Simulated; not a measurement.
**Single-point calculation of Cu₁₂N (part 1 of 2)**

- system: Cu₁₂N (slab, 13 atoms in the cell)
- method: DFT, PBE, plane waves, PAW, Ueff = 8 eV on Cu d, no spin polarisation

The structure derives from an entry of the Crystallography Open Database. Figures and captions count atoms from 1; the log counts them from 0 in places.

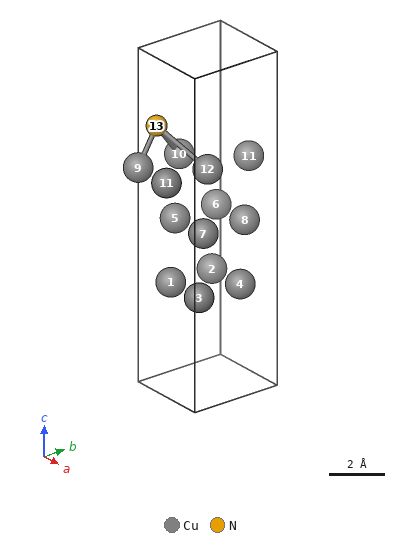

**Figure 1.** The structure (ball-and-stick view of the cell of the calculation, with the vacuum cut short, seen slightly off an axis; atoms are numbered from 1 in the order of the input). An atom can appear more than once, as a periodic image.

**Summary**

| quantity | value |
| --- | --- |
| outcome | converged |
| electrons treated | 233 |
| free energy | −79879.4068 eV |
| Fermi energy | 1.754 eV |
| gap on the k-point mesh | none (metallic) |
| largest force (length of the vector) | 1.768 eV/Å |
| hardware | 4 threads of Arm Neoverse V1, 24 GiB of memory available, shared host |
| wall time | 63 s (CPU time 4 min) |
| peak memory | 2 GiB |

**Remarks**

Settings noted for this run: scf.occupations.width set to 0.3 (from 0.1); hamiltonian.hubbard set to {"sites": [{"species": "Cu", "l": "d", "u_eff": 8.0}], "double_counting": "amf"}. These settings are looser than, or depart from, a standard set-up, so the numbers are not reference values for this system. The cell holds an odd number of electrons but the run has no spin polarisation.

**Input file**
```yaml
crystal:
  lattice:
    - [5.1332392722, 0.0, 0.0]
    - [-2.5666196361, 4.4455156134, 0.0]
    - [0.0, 0.0, 19.6236283438]
  atoms:
    - { symbol: Cu, position: [0.3333333333, 0.1666666667, 0.2038359028] }
    - { symbol: Cu, position: [0.3333333334, 0.6666666667, 0.2038359028] }
    - { symbol: Cu, position: [0.8333333334, 0.1666666667, 0.2038359028] }
    - { symbol: Cu, position: [0.8333333333, 0.6666666667, 0.2038359028] }
    - { symbol: Cu, position: [0.1666666667, 0.3333333333, 0.308900249] }
    - { symbol: Cu, position: [0.1666666667, 0.8333333333, 0.308900249] }
    - { symbol: Cu, position: [0.6666666666, 0.3333333333, 0.308900249] }
    - { symbol: Cu, position: [0.6666666667, 0.8333333333, 0.308900249] }
    - { symbol: Cu, position: [0.0, 0.0, 0.4139717794] }
    - { symbol: Cu, position: [0.0, 0.5, 0.4139717794] }
    - { symbol: Cu, position: [0.5, 0.0, 0.4139717794] }
    - { symbol: Cu, position: [0.5, 0.5, 0.4139717794] }
    - { symbol: "N", position: [0.0833333334, 0.1666666667, 0.4908903999] }
basis:
  ecutwfc: 420
kpoints:
  mp_grid: { grid: [6, 6, 1] }
hamiltonian:
  xc: pbe
  hubbard: { sites: [{ species: Cu, l: d, u_eff: 8.0 }], double_counting: amf }
scf:
  occupations: { method: gaussian, width: 0.3 }
output:
  forces: true
  eigenvalues: true
efield:
  axis: 3
  dipole_correction: true
  ramp_width: 0.04
```

Launch command:
```bash
dft run input.yaml --threads 4 --pin off --max-ram 12288MiB --backend cpu --events-out ev --progress --plain --runs-dir out
```

**The program's output**
```
Cu: projections on atomic orbitals take those of the free atom [Ne] 3s2 3p6 3d10 4s1, of charge +0.00 (hamiltonian.pseudopotentials.projection_atoms); the dataset's partial waves leave at most 2.0e-6 of an orbital's norm unspanned inside its sphere
N: projections on atomic orbitals take those of the free atom [He] 2s2 2p3, of charge +0.00 (hamiltonian.pseudopotentials.projection_atoms); the dataset's partial waves leave at most 9.3e-9 of an orbital's norm unspanned inside its sphere
Engine: dft, aarch64-unknown-linux-gnu
Pseudopotentials: kind: paw
Pseudopotential: Cu, paw, valence charge 19, recommended cutoff 420 eV (normal), Cu.paw
Pseudopotential: N, paw, valence charge 5, recommended cutoff 420 eV (normal), N.paw
Functional definition: PBE
  parameter kappa = 0.804
  parameter beta = 0.06672455060314922
  exchange = pbe_x(kappa = kappa, mu = beta*pi^2/3)
  correlation = pbe_c(beta = beta)
Crystal: 13 atoms, lattice volume = 447.809 Å³
Basis set: ecut = 420 eV, 8735 PW (Γ), exchange–correlation on 72×72×270 points (8 copies of the dense FFT grid, shifted against one another)
Bands: 140, of which v1, the nominal top of the filled ones, is band 117 counted from 1 (116 counted from 0)
Symmetry: 2 space group operations
Space group: Cm (ITA 8), of the structure as read, at distance tolerance 7.7e-5 Å
k-points: 13 of 36 (time reversal used)
Non-local potential: Cu, projectors of the file, l = 0: 3, l = 1: 2, l = 2: 3, l = 3: 1
Non-local potential: N, projectors of the file, l = 0: 2, l = 1: 2, l = 2: 1
PAW form: soft (Blöchl's): semilocal exchange-correlation on the pseudo side does not see the compensation charge
PAW one-centre angular grid: Cu, 590 points (default); XC on 64 Gauss nodes
PAW one-centre angular grid: N, 110 points (default); XC on 64 Gauss nodes
Initial density: superposition of atomic densities (neutral atoms: chi_scale 0, normalization atom)
Initial wavefunctions: pseudopotential atomic-orbital guess
Functional: x = pbe(κ = 0.804, μ = 0.2195149727645171), c = pbe(β = 0.06672455060314922)
SCF iter   1: F=—  HF=-79893.553431 eV  |F-HF|=—  |Δ(HF+E_count)|=         —  Δρ=1.64e-1  dr2=1.01e2  ethr=3.10e-3  p=-0.000 e·Å  D=-1.41e-5 V/Å  ΔV_dip=0.00 eV  dr2_dipole=5.86e0  V_vac-E_F(+/−)=4.55/4.55 eV  ⟨swp⟩=9.0  Hψ=8254  notcnv=0
efield: sawtooth ramp at fractional position 0.8274 (placed from the atoms, in the widest stretch of the axis that holds none; the zero of the levels goes with the place), width 0.0400; the density the first Hamiltonian is built on has a dipole p = -0.000 e·Å; the dipole correction subtracts the counter field D = -1.41e-5 V/Å, which shifts the + side's vacuum level by +0.00 eV against the − side's; the planar-averaged density in the ramp window peaks in size at 2.7e-5 e/Å³
preconditioner: auto → LDOS  [metal: Δε(μ)=0.017 eV  Ē_g=7.284 eV  σ=0.300 eV  W_gap=0.03  n_scr=92 (ndim 8)  ℏωp=20.5 eV  f_vac=0.609  D(μ)=8.26/eV (n_scr^D=52)  β→1.0]
SCF iter   2: F=—  HF=-79938.618245 eV  |F-HF|=—  |Δ(HF+E_count)|=    4.51e1  Δρ=2.74e-1  dr2=1.51e2  ethr=3.10e-3  p=-0.064 e·Å  D=-2.57e-2 V/Å  ΔV_dip=0.51 eV  dr2_dipole=2.47e-2  V_vac-E_F(+/−)=7.33/6.83 eV  ⟨swp⟩=4.0  Hψ=5555  notcnv=0  defer=181  recentre
SCF iter   3: F=—  HF=-79882.680858 eV  |F-HF|=—  |Δ(HF+E_count)|=    5.59e1  Δρ=7.53e-2  dr2=3.48e1  ethr=3.10e-3  p=-0.063 e·Å  D=-2.53e-2 V/Å  ΔV_dip=0.50 eV  dr2_dipole=5.80e0  V_vac-E_F(+/−)=5.55/5.06 eV  ⟨swp⟩=4.0  Hψ=4748  notcnv=0  defer=190
SCF iter   4: F=—  HF=-79881.219994 eV  |F-HF|=—  |Δ(HF+E_count)|=    1.46e0  Δρ=8.24e-2  dr2=2.50e1  ethr=3.10e-3  p=-0.105 e·Å  D=-4.23e-2 V/Å  ΔV_dip=0.83 eV  dr2_dipole=3.83e-1  V_vac-E_F(+/−)=5.91/5.08 eV  ⟨swp⟩=2.2  Hψ=3586  notcnv=0  defer=184
SCF iter   5: F=—  HF=-79879.320127 eV  |F-HF|=—  |Δ(HF+E_count)|=    1.90e0  Δρ=2.28e-2  dr2=4.03e0  ethr=3.10e-3  p=-0.116 e·Å  D=-4.68e-2 V/Å  ΔV_dip=0.92 eV  dr2_dipole=1.36e0  V_vac-E_F(+/−)=6.23/5.32 eV  ⟨swp⟩=2.0  Hψ=3729  notcnv=0  defer=184
SCF iter   6: F=—  HF=-79879.718658 eV  |F-HF|=—  |Δ(HF+E_count)|=   3.99e-1  Δρ=3.10e-2  dr2=4.60e0  ethr=1.73e-3  p=-0.140 e·Å  D=-5.66e-2 V/Å  ΔV_dip=1.11 eV  dr2_dipole=6.18e-1  V_vac-E_F(+/−)=6.24/5.13 eV  ⟨swp⟩=2.0  Hψ=2621  notcnv=0  defer=184
SCF iter   7: F=—  HF=-79879.433636 eV  |F-HF|=—  |Δ(HF+E_count)|=   2.85e-1  Δρ=1.09e-2  dr2=6.69e-1  ethr=1.73e-3  p=-0.166 e·Å  D=-6.70e-2 V/Å  ΔV_dip=1.31 eV  dr2_dipole=1.86e-1  V_vac-E_F(+/−)=6.29/4.98 eV  ⟨swp⟩=2.1  Hψ=2214  notcnv=0  defer=184
SCF iter   8: F=—  HF=-79879.403911 eV  |F-HF|=—  |Δ(HF+E_count)|=   2.97e-2  Δρ=6.26e-3  dr2=9.04e-2  ethr=2.87e-4  p=-0.185 e·Å  D=-7.49e-2 V/Å  ΔV_dip=1.47 eV  dr2_dipole=3.28e-4  V_vac-E_F(+/−)=6.35/4.88 eV  ⟨swp⟩=2.1  Hψ=2136  notcnv=0  defer=184
SCF iter   9: F=—  HF=-79879.406211 eV  |F-HF|=—  |Δ(HF+E_count)|=   2.30e-3  Δρ=4.32e-3  dr2=5.40e-2  ethr=3.88e-5  p=-0.187 e·Å  D=-7.56e-2 V/Å  ΔV_dip=1.48 eV  dr2_dipole=7.81e-4  V_vac-E_F(+/−)=6.36/4.87 eV  ⟨swp⟩=2.0  Hψ=2480  notcnv=0  defer=184
SCF iter  10: F=—  HF=-79879.408775 eV  |F-HF|=—  |Δ(HF+E_count)|=   2.56e-3  Δρ=2.45e-3  dr2=7.61e-2  ethr=2.32e-5  p=-0.190 e·Å  D=-7.66e-2 V/Å  ΔV_dip=1.50 eV  dr2_dipole=2.77e-2  V_vac-E_F(+/−)=6.34/4.83 eV  ⟨swp⟩=2.0  Hψ=2584  notcnv=0  defer=184
SCF iter  11: F=—  HF=-79879.406899 eV  |F-HF|=—  |Δ(HF+E_count)|=   1.88e-3  Δρ=2.15e-3  dr2=2.28e-2  ethr=2.32e-5  p=-0.198 e·Å  D=-7.99e-2 V/Å  ΔV_dip=1.57 eV  dr2_dipole=3.15e-3  V_vac-E_F(+/−)=6.35/4.78 eV  ⟨swp⟩=2.1  Hψ=2641  notcnv=0  defer=184
SCF iter  12: F=—  HF=-79879.405919 eV  |F-HF|=—  |Δ(HF+E_count)|=   9.79e-4  Δρ=1.44e-3  dr2=8.03e-3  ethr=9.78e-6  p=-0.199 e·Å  D=-8.06e-2 V/Å  ΔV_dip=1.58 eV  dr2_dipole=1.37e-3  V_vac-E_F(+/−)=6.35/4.77 eV  ⟨swp⟩=2.0  Hψ=2356  notcnv=0  defer=184
SCF iter  13: F=—  HF=-79879.405463 eV  |F-HF|=—  |Δ(HF+E_count)|=   4.56e-4  Δρ=1.26e-3  dr2=5.49e-3  ethr=3.45e-6  p=-0.202 e·Å  D=-8.17e-2 V/Å  ΔV_dip=1.60 eV  dr2_dipole=7.95e-4  V_vac-E_F(+/−)=6.36/4.76 eV  ⟨swp⟩=2.0  Hψ=2500  notcnv=0  defer=184
SCF iter  14: F=—  HF=-79879.405980 eV  |F-HF|=—  |Δ(HF+E_count)|=   5.16e-4  Δρ=7.89e-4  dr2=1.42e-3  ethr=2.35e-6  p=-0.201 e·Å  D=-8.11e-2 V/Å  ΔV_dip=1.59 eV  dr2_dipole=1.11e-5  V_vac-E_F(+/−)=6.36/4.77 eV  ⟨swp⟩=2.0  Hψ=2217  notcnv=0  defer=184
SCF iter  15: F=—  HF=-79879.406732 eV  |F-HF|=—  |Δ(HF+E_count)|=   7.52e-4  Δρ=6.37e-4  dr2=1.26e-3  ethr=6.08e-7  p=-0.201 e·Å  D=-8.12e-2 V/Å  ΔV_dip=1.59 eV  dr2_dipole=3.82e-5  V_vac-E_F(+/−)=6.36/4.77 eV  ⟨swp⟩=2.0  Hψ=2570  notcnv=0  defer=184
SCF iter  16: F=—  HF=-79879.406847 eV  |F-HF|=—  |Δ(HF+E_count)|=   1.15e-4  Δρ=3.77e-4  dr2=5.55e-4  ethr=5.41e-7  p=-0.202 e·Å  D=-8.15e-2 V/Å  ΔV_dip=1.60 eV  dr2_dipole=5.81e-6  V_vac-E_F(+/−)=6.37/4.77 eV  ⟨swp⟩=2.0  Hψ=2530  notcnv=0  defer=184
SCF iter  17: F=—  HF=-79879.406867 eV  |F-HF|=—  |Δ(HF+E_count)|=   2.07e-5  Δρ=4.36e-4  dr2=6.62e-4  ethr=2.38e-7  p=-0.203 e·Å  D=-8.18e-2 V/Å  ΔV_dip=1.61 eV  dr2_dipole=8.90e-5  V_vac-E_F(+/−)=6.37/4.77 eV  ⟨swp⟩=2.0  Hψ=2563  notcnv=0  defer=184
SCF iter  18: F=—  HF=-79879.406819 eV  |F-HF|=—  |Δ(HF+E_count)|=   4.87e-5  Δρ=2.02e-4  dr2=1.50e-4  ethr=2.38e-7  p=-0.203 e·Å  D=-8.22e-2 V/Å  ΔV_dip=1.61 eV  dr2_dipole=1.86e-6  V_vac-E_F(+/−)=6.37/4.76 eV  ⟨swp⟩=2.0  Hψ=2512  notcnv=0  defer=184
SCF iter  19: F=—  HF=-79879.406843 eV  |F-HF|=—  |Δ(HF+E_count)|=   2.40e-5  Δρ=1.37e-4  dr2=7.16e-5  ethr=6.44e-8  p=-0.204 e·Å  D=-8.23e-2 V/Å  ΔV_dip=1.61 eV  dr2_dipole=1.58e-6  V_vac-E_F(+/−)=6.37/4.76 eV  ⟨swp⟩=2.0  Hψ=2493  notcnv=0  defer=184
SCF iter  20: F=—  HF=-79879.406791 eV  |F-HF|=—  |Δ(HF+E_count)|=   5.19e-5  Δρ=1.51e-4  dr2=8.33e-5  ethr=3.07e-8  p=-0.204 e·Å  D=-8.23e-2 V/Å  ΔV_dip=1.61 eV  dr2_dipole=7.44e-6  V_vac-E_F(+/−)=6.38/4.76 eV  ⟨swp⟩=2.0  Hψ=2618  notcnv=0  defer=184
SCF iter  21: F=—  HF=-79879.406802 eV  |F-HF|=—  |Δ(HF+E_count)|=   1.09e-5  Δρ=9.28e-5  dr2=3.20e-5  ethr=3.07e-8  p=-0.204 e·Å  D=-8.23e-2 V/Å  ΔV_dip=1.61 eV  dr2_dipole=3.86e-6  V_vac-E_F(+/−)=6.38/4.76 eV  ⟨swp⟩=2.0  Hψ=2558  notcnv=0  defer=184
SCF iter  22: F=—  HF=-79879.406803 eV  |F-HF|=—  |Δ(HF+E_count)|=   1.71e-6  Δρ=7.58e-5  dr2=1.42e-5  ethr=1.37e-8  p=-0.204 e·Å  D=-8.23e-2 V/Å  ΔV_dip=1.61 eV  dr2_dipole=9.78e-9  V_vac-E_F(+/−)=6.38/4.76 eV  ⟨swp⟩=2.0  Hψ=2415  notcnv=0  defer=184
SCF iter  23: F=—  HF=-79879.406799 eV  |F-HF|=—  |Δ(HF+E_count)|=   4.55e-6  Δρ=5.00e-5  dr2=4.25e-6  ethr=6.08e-9  p=-0.204 e·Å  D=-8.23e-2 V/Å  ΔV_dip=1.61 eV  dr2_dipole=1.14e-8  V_vac-E_F(+/−)=6.38/4.77 eV  ⟨swp⟩=2.0  Hψ=2546  notcnv=0  defer=184
SCF iter  24: F=—  HF=-79879.406805 eV  |F-HF|=—  |Δ(HF+E_count)|=   6.23e-6  Δρ=5.35e-5  dr2=7.51e-6  ethr=1.82e-9  p=-0.204 e·Å  D=-8.23e-2 V/Å  ΔV_dip=1.61 eV  dr2_dipole=1.04e-9  V_vac-E_F(+/−)=6.38/4.77 eV  ⟨swp⟩=2.0  Hψ=2623  notcnv=0  defer=184
SCF iter  25: F=—  HF=-79879.406805 eV  |F-HF|=—  |Δ(HF+E_count)|=   2.93e-7  Δρ=3.36e-5  dr2=2.32e-6  ethr=1.82e-9  p=-0.204 e·Å  D=-8.23e-2 V/Å  ΔV_dip=1.61 eV  dr2_dipole=7.04e-8  V_vac-E_F(+/−)=6.38/4.77 eV  ⟨swp⟩=2.0  Hψ=2512  notcnv=0  defer=184
SCF iter  26: F=—  HF=-79879.406806 eV  |F-HF|=—  |Δ(HF+E_count)|=   9.90e-7  Δρ=2.16e-5  dr2=1.07e-6  ethr=9.98e-10  p=-0.204 e·Å  D=-8.23e-2 V/Å  ΔV_dip=1.61 eV  dr2_dipole=1.03e-7  V_vac-E_F(+/−)=6.38/4.77 eV  ⟨swp⟩=2.5  Hψ=2552  notcnv=0  defer=184
SCF iter  27: F=—  HF=-79879.406808 eV  |F-HF|=—  |Δ(HF+E_count)|=   2.34e-6  Δρ=2.28e-5  dr2=1.74e-6  ethr=4.61e-10  p=-0.204 e·Å  D=-8.23e-2 V/Å  ΔV_dip=1.61 eV  dr2_dipole=1.44e-7  V_vac-E_F(+/−)=6.38/4.77 eV  ⟨swp⟩=2.0  Hψ=2573  notcnv=0  defer=184
SCF iter  28: F=—  HF=-79879.406808 eV  |F-HF|=—  |Δ(HF+E_count)|=   2.22e-7  Δρ=7.33e-6  dr2=2.24e-7  ethr=4.61e-10  p=-0.204 e·Å  D=-8.23e-2 V/Å  ΔV_dip=1.61 eV  dr2_dipole=2.10e-8  V_vac-E_F(+/−)=6.38/4.77 eV  ⟨swp⟩=2.0  Hψ=2524  notcnv=0  defer=184
SCF iter  29: F=-79879.406808 eV  HF=-79879.406808 eV  |F-HF|=2.99e-7  |Δ(HF+E_count)|=   1.58e-7  Δρ=3.77e-6  dr2=6.93e-8  ethr=4.29e-11  p=-0.204 e·Å  D=-8.23e-2 V/Å  ΔV_dip=1.61 eV  dr2_dipole=7.22e-9  V_vac-E_F(+/−)=6.38/4.77 eV  ⟨swp⟩=14.5  Hψ=10300  notcnv=0
SCF 1 converged in 29 iterations: F = -79879.406808 eV  dr2 = 6.93e-8
  greatest PAW one-centre occupation: 1.000 electrons in one spin orbital (limit 2), on the Cu atom at site 10 (counted from 0), in its partial waves of l = 0
```

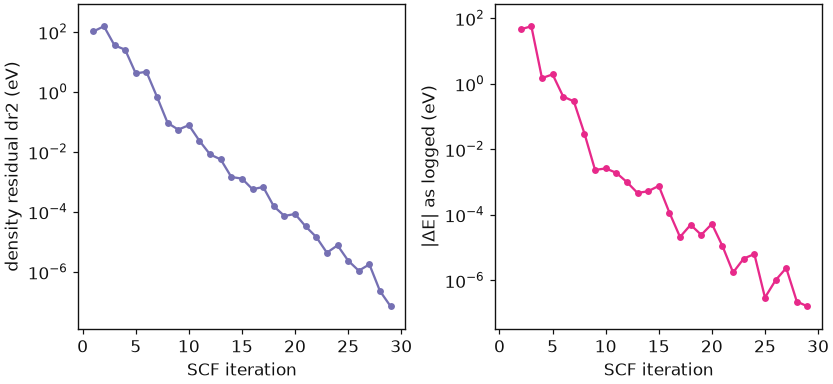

**Figure 2.** Convergence of the self-consistent field: density residual dr2 and size of the energy change against the SCF iteration. The residual falls almost steadily, with no more than small rises.
